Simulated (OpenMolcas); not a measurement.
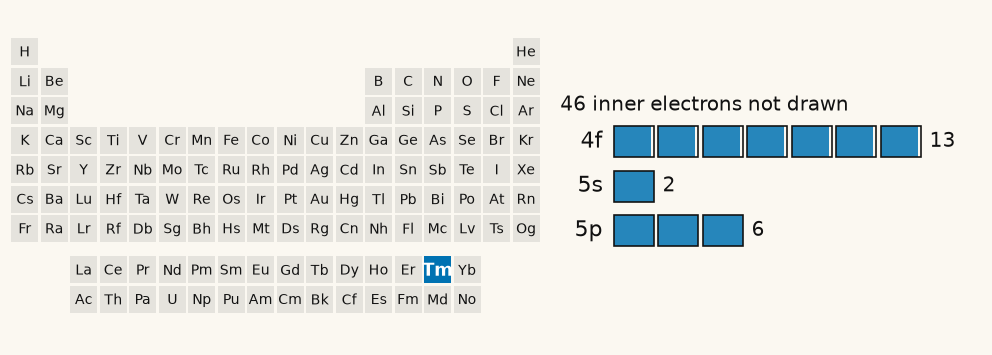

Fig. 1: Left, the place of thulium in the periodic table; right, the outer shells of the leading configuration of the lowest level: a box for each of the 2l + 1 orbitals, shaded by the share of the shell that is filled, with the electron count at the right.

Multiconfigurational calculation for Tm²⁺

Tm²⁺, among 8 point charges of −1 e at 2.82 Å, hexagonal bipyramid (D6h), axial distortion 0.92, whose field is part of the energies. Computed at this level: state-averaged SS-CASPT2, IPEA shift 0.25, imaginary shift 0.1 hartree, closed shells 5s 5p correlated, active space 13 electrons in the shell 4f, basis ANO-RCC-VDZP, DKH2 scalar Hamiltonian, spin-orbit coupling by RASSI with atomic mean-field integrals (OpenMolcas).

### Input file
```
&GATEWAY
Coord
1

Tm 0.0 0.0 0.0
Basis=ANO-RCC-VDZP
Group=XYZ
NoMove
AngMom=0.0 0.0 0.0
AMFI
XField
4 Angstrom 0
2.820000 0.000000 0.000000 -1.000000
1.410000 2.442192 0.000000 -1.000000
1.410000 -2.442192 0.000000 -1.000000
0.000000 0.000000 2.594400 -1.000000
&SEWARD
&RASSCF
FileOrb=start.orb
Symmetry=2
Spin=2
nActEl=13 0 0
Inactive=15 12
Ras2=0 7
CIRoot=7 7 1
SDav=7
CIMx=300
Iter=120 100
PrWF=0.3
OrbListing=Nothing
MaxOrb=0
>>> COPY $Project.JobIph JOB001
&RASSI
NrOfJobIphs=1 7
1 2 3 4 5 6 7
IphNames
JOB001
EJob
SpinOrbit
DIPRint=1.0
SOCoupling=1000.0
Subsets=2
Property=9
'ANGMOM' 1 'ANGMOM' 2 'ANGMOM' 3 'MLTPL  1' 1 'MLTPL  1' 2 'MLTPL  1' 3
'AMFI' 1 'AMFI' 2 'AMFI' 3
SOProperty=3
'ANGMOM' 1 'ANGMOM' 2 'ANGMOM' 3
>>> COPY JOB001 $Project.JobIph
&CASPT2
Multistate=7 1 2 3 4 5 6 7
NoMult
Frozen=14 9
IPEA=0.25
Imaginary=0.1
MaxIter=60
WThr=0.0 0.3 0.05
PrWF=0.5
NoMix
```

The file start.orb holds starting orbitals from an earlier step. A driver script formed the levels outside the program, from RASSI's spin-orbit matrix and the CASPT2 energies (for multi-state variants, the effective Hamiltonian), averaged over the components of each term or state. The log and the time are those of the CASPT2 step.

### Output (extracts)
```
--- CASPT2 ---
Orbital specifications:
      -----------------------

      Symmetry species                           1   2
                                                ag  au
      Frozen orbitals                           14   9
      Inactive orbitals                          1   3
      Active orbitals                            0   7
      Secondary orbitals                        21  13
      Deleted orbitals                           0   0
      Number of basis functions                 36  32
Type of calculation                        SS-CASPT2
      Fock operator                              state-specific
      IPEA shift                                 0.25
      Real shift                                 0.00
      Imaginary shift                            0.10
      The input orbitals will be transformed to quasi-canonical
Reference energy:      -13557.1668904013
      E2 (Non-variational):      -1.0163763586
      Shift correction:          -0.0003249873
      E2 (Variational):          -1.0167013460
      Total energy:          -13558.1835917473
      Residual norm:              0.0000000533
      Reference weight:           0.86288
      Contributions to the CASPT2 correlation energy
      Active & Virtual Only:         -0.5626600441
      One Inactive Excited:          -0.3088860156
      Two Inactive Excited:          -0.1448302990
Reference energy:      -13557.1667289286
      E2 (Non-variational):      -1.0163284264
      Shift correction:          -0.0003249992
      E2 (Variational):          -1.0166534256
      Total energy:          -13558.1833823543
      Residual norm:              0.0000000537
      Reference weight:           0.86289
      Contributions to the CASPT2 correlation energy
      Active & Virtual Only:         -0.5626206482
      One Inactive Excited:          -0.3088769110
      Two Inactive Excited:          -0.1448308672
::    CASPT2 Root  1     Total energy: -13558.18359175
::    CASPT2 Root  2     Total energy: -13558.18338235
::    CASPT2 Root  3     Total energy: -13558.18227704
::    CASPT2 Root  4     Total energy: -13558.18212606
::    CASPT2 Root  5     Total energy: -13558.18212608
::    CASPT2 Root  6     Total energy: -13558.18158577
::    CASPT2 Root  7     Total energy: -13558.18158523
```

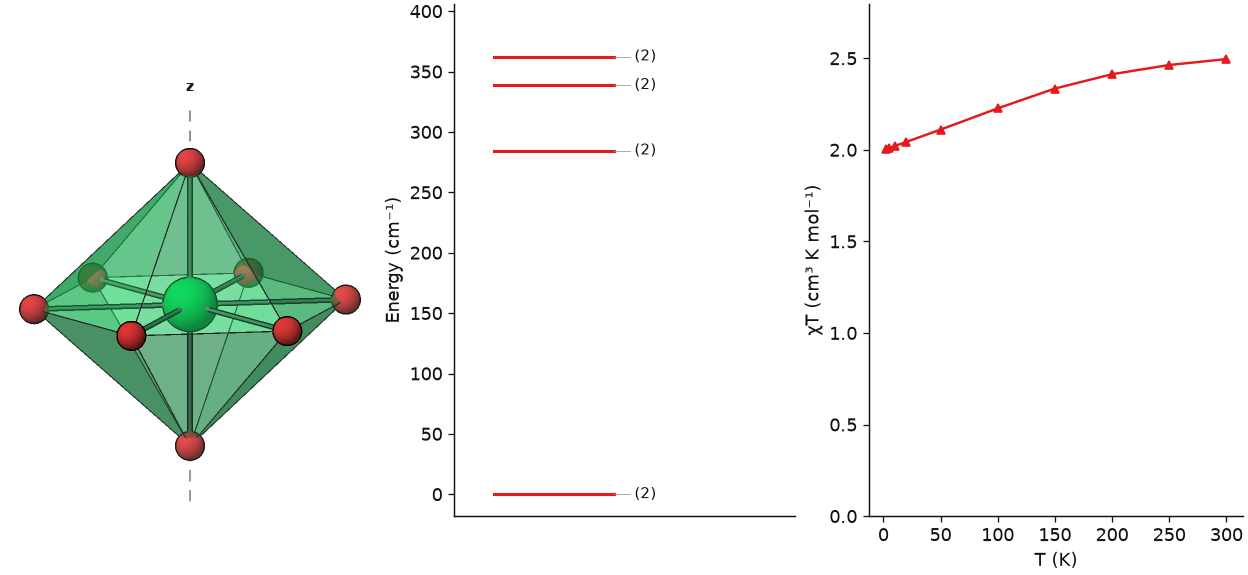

Fig. 2: Tm²⁺ (4f¹³) among 8 point charges of −1 e at 2.82 Å, arranged as: hexagonal bipyramid (D6h), axial distortion 0.92, with its levels and susceptibility. Labels give the representation in O, Td, D4 or D3 as the site allows (double group for half-integer spin) where it could be assigned and, in brackets, the degeneracy; spin-free states, where drawn, share the zero of the spin-orbit levels. Powder susceptibility by Van Vleck's formula. The ground level is a Kramers doublet, 100 % from states of spin multiplicity 2, effective J = 3.50, with |mJ| = 7/2 the largest share (100 %). Its principal g values are 0.16, 0.16 and 7.99, easy-axis. The next level lies at 285 cm⁻¹. The lowest J multiplet spreads over 362 cm⁻¹. χT is 2.00 cm³ K mol⁻¹ at 2 K and 2.50 at 300 K, an effective moment of 4.47 μB.

### Summary

| quantity | value |
| --- | --- |
| outcome | converged |
| energy of the lowest spin-free term | −13558.18359 hartree |
| energy of the lowest spin-orbit level | −13558.20077 hartree |
| CASPT2 correlation energy | −1.0167 hartree |
| largest spread among components of a term | 0.1 cm⁻¹ |
| lowest reference weight | 0.863 |
| hardware | 1 CPU thread, shared host |
| wall time | 1.7 s |

### Notes

Limits: point charges have no covalency.
